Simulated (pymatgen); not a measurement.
# X-ray and neutron powder patterns of InBi₂S₄Cl

InBi₂S₄Cl in the monoclinic space group C2/m; a = 12.603 Å, b = 3.943 Å, c = 8.612 Å and β = 115.5° (computed by DFT). Both patterns were computed from this one structure by kinematic theory, for Cu Kα₁ radiation (1.5406 Å) and neutrons of 1.622 Å (nuclear scattering alone). The axis d doesn’t depend on the wavelength, so lines of the same planes stand at the same place.

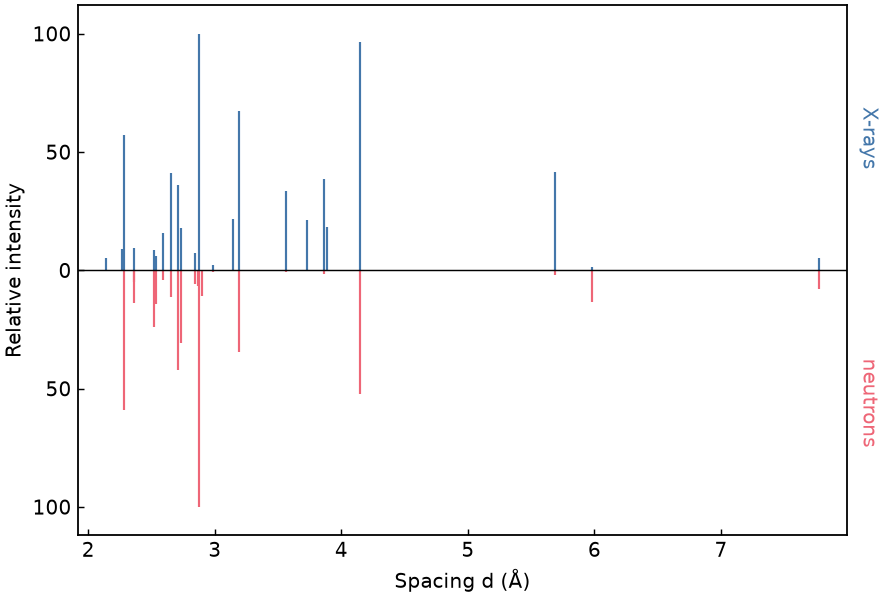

(311̄), at d = 2.872 Å, is the strongest line with both in the range shown. (202̄) goes from 96 % with X-rays to 52 % with neutrons. X-rays scatter from electrons, so Bi with 83 of them outweighs S with 16, and the atoms' scattering falls off towards small d. Neutrons scatter from nuclei, without such a fall-off, and with scattering lengths that have nothing to do with the number of electrons: 8.5 fm for Bi, 4.1 fm for In, 9.6 fm for Cl and 2.8 fm for S. The X-ray pattern was computed with B factors of 0.6 to 1.5 Å², the neutron pattern with B factors of 0.3 to 0.4 Å². Both patterns are scaled to their strongest line in the range shown; lines under about 0.5 % are missing. The run says nothing on whether this crystal structure is the stable one.

Measured cost of the runs behind these results (pymatgen, InBi2S4Cl), all on 1 thread of Arm Neoverse V2, shared host:

| run | wall time |
| --- | --- |
| X-ray powder pattern | 1.2 s |
| neutron powder pattern | 1.2 s |
